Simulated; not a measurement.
**CH5NOZn: a spread of methods and bases**

Aim: run CH5NOZn under a spread of inputs, and see what each costs and gives.

The runs use an electronic-structure code, Gaussian basis; the settings change from run to run.

### Step 1. The molecule

An earlier PBE0-D4 in a triple-zeta def2 set relaxation fixed the geometry.

SMILES `C[O][Zn][NH2]`, 9 atoms, charge 0, spin multiplicity 1.

Atoms are counted from 1 here; the program's logs count them from 0.

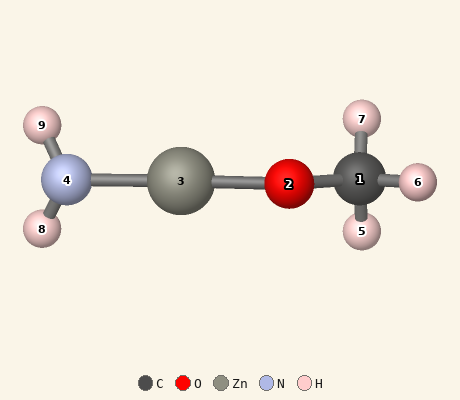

The structure; carbon dark grey, oxygen red, zinc grey, nitrogen light blue, hydrogen pink; atoms are numbered from 1 in the order of the file.

### Step 2. B3LYP5/def2-TZVP

This run has multiplicity 3, restricted open-shell orbitals.

File in.yaml:

```yaml
crystal:
  periodic: [false, false, false]
  atoms:
    - {symbol: C, position_ang: [0.284240, 1.917008, 0.137099]}
    - {symbol: O, position_ang: [0.548212, 0.710748, 0.792967]}
    - {symbol: Zn, position_ang: [0.056255, -0.900115, 0.254107]}
    - {symbol: N, position_ang: [-0.326358, -2.637085, -0.079509]}
    - {symbol: H, position_ang: [0.726041, 1.962764, -0.868483]}
    - {symbol: H, position_ang: [0.718460, 2.737570, 0.720006]}
    - {symbol: H, position_ang: [-0.790919, 2.122685, 0.036377]}
    - {symbol: H, position_ang: [0.091110, -3.031151, -0.911583]}
    - {symbol: H, position_ang: [-1.307041, -2.882424, -0.080991]}
basis:
  gaussian: {orbitals: def2-TZVP}
magnetization: {spin_polarized: false, initial_magnetization: 2}
hamiltonian: {xc: {name: B3LYP5}}
output: {forces: true}
```

On the command line:

```console
$ dft run in.yaml --threads 4 --pin off --events-out ev --progress --plain --max-ram 10444MiB
```

The program printed, cut to the lines that bear on the results:

```text
Functional definition: B3LYP5
  name "B3LYP5"
  cite "Stephens, Devlin, Chabalowski & Frisch, J. Phys. Chem. 98, 11623 (1994) doi:10.1021/j100096a001"
  cite "Becke, Phys. Rev. A 38, 3098 (1988) doi:10.1103/PhysRevA.38.3098"
  cite "Lee, Yang & Parr, Phys. Rev. B 37, 785 (1988) doi:10.1103/PhysRevB.37.785"
  cite "Vosko, Wilk & Nusair, Can. J. Phys. 58, 1200 (1980) doi:10.1139/p80-159"
[...]
1231 factors; their error is unknown
[...]
mean field -53068.75060442 eV, -1950.2406134214 hartree, gradient 3.4e-6 eV, S^2 2.000000; 7 other end points of the search recorded, 0 dependent functions left out
[...]
reference -53068.75088074 eV, -1950.2406235760 hartree; 29, 27 occupied and 142, 144 virtual orbitals, 1231 factors
Total energy: -53068.75088074 eV, -1950.2406235760 hartree
Atom 0 at     0.284240     1.917008     0.137099 Å, force    -0.012509     0.313757    -0.026405 eV/Å
Atom 1 at     0.548212     0.710748     0.792967 Å, force     0.392299     1.806520     0.301287 eV/Å
Atom 2 at     0.056255    -0.900115     0.254107 Å, force     0.279549     1.161713     0.284732 eV/Å
Atom 3 at    -0.326358    -2.637085    -0.079509 Å, force    -0.509963    -1.925560    -0.520116 eV/Å
Atom 4 at     0.726041     1.962764    -0.868483 Å, force     0.080350    -0.070141     0.090895 eV/Å
Atom 5 at     0.718460     2.737570     0.720006 Å, force     0.037764     0.049360     0.042537 eV/Å
Atom 6 at    -0.790919     2.122685     0.036377 Å, force     0.034952    -0.064055     0.111619 eV/Å
Atom 7 at     0.091110    -3.031151    -0.911583 Å, force     0.537795    -0.711973    -0.547998 eV/Å
Atom 8 at    -1.307041    -2.882424    -0.080991 Å, force    -0.840236    -0.559622     0.263448 eV/Å
Dipole moment:    -0.121094    -0.349469    -0.140808 e Å
```

It took 8.5 s on 4 threads of AMD EPYC 9R45, shared host; peak memory 0.81 GiB.

Largest force 2.059 eV/Å, dipole 1.90 D.

### Step 3. CAM-B3LYP/STO-3G

Set apart from the defaults: D4 dispersion.

in.yaml, as its differences from that of step 2:

```diff
@@ -13,5 +13,4 @@
 basis:
-  gaussian: {orbitals: def2-TZVP}
-magnetization: {spin_polarized: false, initial_magnetization: 2}
-hamiltonian: {xc: {name: B3LYP5}}
+  gaussian: {orbitals: STO-3G}
+hamiltonian: {xc: {name: CAM-B3LYP}, dispersion: d4}
 output: {forces: true}
```

Launched as before.

The program printed, cut to the lines that bear on the results:

```text
Functional definition: CAM-B3LYP
  name "CAM-B3LYP"
  cite "Yanai, Tew & Handy, Chem. Phys. Lett. 393, 51 (2004) doi:10.1016/j.cplett.2004.06.011"
  cite "Iikura, Tsuneda, Yanai & Hirao, J. Chem. Phys. 115, 3540 (2001) doi:10.1063/1.1383587"
  cite "Becke, Phys. Rev. A 38, 3098 (1988) doi:10.1103/PhysRevA.38.3098"
  cite "Lee, Yang & Parr, Phys. Rev. B 37, 785 (1988) doi:10.1103/PhysRevB.37.785"
  cite "Vosko, Wilk & Nusair, Can. J. Phys. 58, 1200 (1980) doi:10.1139/p80-159"
[...]
  # Exact exchange under (alpha + beta erf(omega r))/r, Becke's under what is left of 1/r.
[...]
444 factors; integrals over basis functions are off by at most 2.2e-4 eV
159 factors; integrals over basis functions are off by at most 5.7e-6 eV
[...]
mean field -52447.70903268 eV, -1927.4177566169 hartree, gradient 6.3e-8 eV, S^2 0.000000; 6 other end points of the search recorded, 0 dependent functions left out
[...]
Total energy: -52447.81347885 eV, -1927.4215949428 hartree
Atom 0 at     0.284240     1.917008     0.137099 Å, force    -0.343298     0.932449    -0.741750 eV/Å
Atom 1 at     0.548212     0.710748     0.792967 Å, force    -1.155526    -7.599120    -0.589401 eV/Å
Atom 2 at     0.056255    -0.900115     0.254107 Å, force     0.385569     0.084929     0.629663 eV/Å
Atom 3 at    -0.326358    -2.637085    -0.079509 Å, force     2.093494     7.275326     2.224402 eV/Å
Atom 4 at     0.726041     1.962764    -0.868483 Å, force     0.115976     0.164513    -0.449064 eV/Å
Atom 5 at     0.718460     2.737570     0.720006 Å, force     0.170742     0.470836     0.203031 eV/Å
Atom 6 at    -0.790919     2.122685     0.036377 Å, force    -0.421096     0.221752    -0.129481 eV/Å
Atom 7 at     0.091110    -3.031151    -0.911583 Å, force     0.735817    -0.898302    -1.262419 eV/Å
Atom 8 at    -1.307041    -2.882424    -0.080991 Å, force    -1.581678    -0.652384     0.115019 eV/Å
Dipole moment:    -0.172386     0.006650    -0.291000 e Å
```

Wall time 4.6 s (4 threads of AMD EPYC 9R45, shared host).

Largest force 7.891 eV/Å, dipole 1.62 D.

### Step 4. revPBE/def2-TZVPP

Set apart from the defaults: atoms shaken by 0.15 Å, D3(BJ) dispersion.

File in.yaml:

```yaml
crystal:
  periodic: [false, false, false]
  atoms:
    - {symbol: C, position_ang: [0.249303, 2.211451, 0.222296]}
    - {symbol: O, position_ang: [0.229891, 0.637968, 0.640411]}
    - {symbol: Zn, position_ang: [0.100583, -0.719856, 0.257411]}
    - {symbol: N, position_ang: [-0.487222, -2.572192, 0.014904]}
    - {symbol: H, position_ang: [0.747003, 1.740193, -0.831836]}
    - {symbol: H, position_ang: [0.837762, 2.586804, 0.580126]}
    - {symbol: H, position_ang: [-0.707054, 2.173153, 0.204727]}
    - {symbol: H, position_ang: [0.104953, -3.270579, -1.189222]}
    - {symbol: H, position_ang: [-1.233699, -2.921714, 0.046976]}
basis:
  gaussian: {orbitals: def2-TZVPP}
hamiltonian: {xc: {name: revPBE}, dispersion: d3bj}
```

Same command.

The program printed:

```text
Functional definition: revPBE
  name "revPBE"
  cite "Zhang & Yang, Phys. Rev. Lett. 80, 890 (1998) doi:10.1103/PhysRevLett.80.890"
  cite "Perdew, Burke & Ernzerhof, Phys. Rev. Lett. 77, 3865 (1996) doi:10.1103/PhysRevLett.77.3865"
  parameter kappa = 1.245
  parameter beta = 0.06672455060314922
  exchange = pbe_x(kappa = kappa, mu = beta*pi^2/3)
  correlation = pbe_c(beta = beta)
1280 factors; their error is unknown
mean field evaluation 1: about -53023.8610 eV, gradient 1.6e2 eV
mean field evaluation 2: about -52848.5310 eV, gradient 3.3e2 eV
mean field evaluation 4: about -53045.8235 eV, gradient 9.5e1 eV
mean field evaluation 8: about -53061.3701 eV, gradient 1.6e0 eV
mean field evaluation 16: about -53061.3565 eV, gradient 6.0e-3 eV
mean field -53061.35651197 eV, -1949.9688855358 hartree, gradient 1.0e-5 eV, S^2 0.000000; 0 other end points of the search recorded, 0 dependent functions left out
reference -53061.35657241 eV, -1949.9688877567 hartree; 28, 28 occupied and 199, 199 virtual orbitals, 1280 factors
Total energy: -53061.72321536 eV, -1949.9823616367 hartree
```

Run time: 0.8 s. Hardware: 4 threads of AMD EPYC 9R45, shared host.

### Step 5. B97M-V/def2-TZVPD

Options: a point charge of -1.00 e beside it.

File in.yaml:

```yaml
crystal:
  periodic: [false, false, false]
  atoms:
    - {symbol: C, position_ang: [0.284240, 1.917008, 0.137099]}
    - {symbol: O, position_ang: [0.548212, 0.710748, 0.792967]}
    - {symbol: Zn, position_ang: [0.056255, -0.900115, 0.254107]}
    - {symbol: N, position_ang: [-0.326358, -2.637085, -0.079509]}
    - {symbol: H, position_ang: [0.726041, 1.962764, -0.868483]}
    - {symbol: H, position_ang: [0.718460, 2.737570, 0.720006]}
    - {symbol: H, position_ang: [-0.790919, 2.122685, 0.036377]}
    - {symbol: H, position_ang: [0.091110, -3.031151, -0.911583]}
    - {symbol: H, position_ang: [-1.307041, -2.882424, -0.080991]}
basis:
  gaussian: {orbitals: def2-TZVPD, point_charges: [{charge: -1.00, position_ang: [4.607, -0.887, -0.253]}]}
hamiltonian: {xc: {name: B97M-V}}
```

Same command.

The program printed, cut to the lines that bear on the results:

```text
Functional definition: B97M-V
  name "B97M-V"
  cite "Mardirossian & Head-Gordon, J. Chem. Phys. 142, 074111 (2015) doi:10.1063/1.4907719"
  cite "Becke, J. Chem. Phys. 107, 8554 (1997) doi:10.1063/1.475007"
  cite "Vydrov & Van Voorhis, J. Chem. Phys. 133, 244103 (2010) doi:10.1063/1.3521275"
  # Of w^i u^j: cxij and so on, Table III.
[...]
  gx(w, u) = cx00 + cx01*u + cx02*u^2 + (cx10 + cx11*u)*w
  gss(w, u) = css00 + css02*u^2 + css10*w + (css32*w^3 + css42*w^4)*u^2
  gos(w, u) = cos00 + cos01*u + cos03*u^3 + cos10*w + cos32*w^3*u^2
[...]
      + integral(e_c_pw_mod_opposite_spin*gos(b97_w_opposite, b97_u_opposite)) + vv10(b, c)
1256 factors; their error is unknown
[...]
mean field -53067.04863524 eV, -1950.1780672077 hartree, gradient 3.5e-5 eV, S^2 0.000000; 0 other end points of the search recorded, 0 dependent functions left out
reference -53067.04873333 eV, -1950.1780708122 hartree; 28, 28 occupied and 182, 182 virtual orbitals, 1256 factors
Total energy: -53067.04873333 eV, -1950.1780708122 hartree
```

Run time: 2.9 s. Hardware: 4 threads of AMD EPYC 9R45, shared host.

### Step 6. wPBEh/def2-TZVP

This run has the search for lower states set to light.

in.yaml, as its differences from that of step 5:

```diff
@@ -13,3 +13,5 @@
 basis:
-  gaussian: {orbitals: def2-TZVPD, point_charges: [{charge: -1.00, position_ang: [4.607, -0.887, -0.253]}]}
-hamiltonian: {xc: {name: B97M-V}}
+  gaussian: {orbitals: def2-TZVP}
+hamiltonian: {xc: {name: wPBEh}}
+scf: {lower_state_search: light}
+output: {forces: true}
```

Same command.

The program printed, cut to the lines that bear on the results:

```text
Functional definition: wPBEh
  name "wPBEh"
  cite "Heyd, Scuseria & Ernzerhof, J. Chem. Phys. 118, 8207 (2003) doi:10.1063/1.1564060"
  cite "Krukau, Vydrov, Izmaylov & Scuseria, J. Chem. Phys. 125, 224106 (2006) doi:10.1063/1.2404663"
  cite "Heyd & Scuseria, J. Chem. Phys. 120, 7274 (2004) doi:10.1063/1.1668634"
  cite "Ernzerhof & Perdew, J. Chem. Phys. 109, 3313 (1998) doi:10.1063/1.476928"
  cite "Perdew, Burke & Ernzerhof, Phys. Rev. Lett. 77, 3865 (1996) doi:10.1103/PhysRevLett.77.3865"
  parent pbe
[...]
1247 factors; their error is unknown
78 factors; integrals over basis functions are off by at most 1.2e-6 eV
[...]
mean field -53065.94088083 eV, -1950.1373579840 hartree, gradient 1.5e-5 eV, S^2 0.000000; 0 other end points of the search recorded, 0 dependent functions left out
[...]
reference -53065.94092948 eV, -1950.1373597717 hartree; 28, 28 occupied and 143, 143 virtual orbitals, 1247 factors
Total energy: -53065.94092948 eV, -1950.1373597717 hartree
Atom 0 at     0.284240     1.917008     0.137099 Å, force    -0.009586     0.048012    -0.025071 eV/Å
Atom 1 at     0.548212     0.710748     0.792967 Å, force     0.008207    -0.018120     0.017233 eV/Å
Atom 2 at     0.056255    -0.900115     0.254107 Å, force    -0.003794    -0.011955    -0.006379 eV/Å
Atom 3 at    -0.326358    -2.637085    -0.079509 Å, force    -0.010968    -0.020606    -0.012698 eV/Å
Atom 4 at     0.726041     1.962764    -0.868483 Å, force    -0.005627    -0.000294     0.013951 eV/Å
Atom 5 at     0.718460     2.737570     0.720006 Å, force    -0.004041    -0.011837    -0.004628 eV/Å
Atom 6 at    -0.790919     2.122685     0.036377 Å, force     0.014073    -0.001720     0.001548 eV/Å
Atom 7 at     0.091110    -3.031151    -0.911583 Å, force    -0.000819     0.009322     0.011875 eV/Å
Atom 8 at    -1.307041    -2.882424    -0.080991 Å, force     0.012555     0.007197     0.004168 eV/Å
Dipole moment:    -0.235138    -0.073164    -0.381604 e Å
```

Wall time 1.2 s (4 threads of AMD EPYC 9R45, shared host).

Largest force 0.055 eV/Å, dipole 2.18 D.

[end of part 1 of 2]
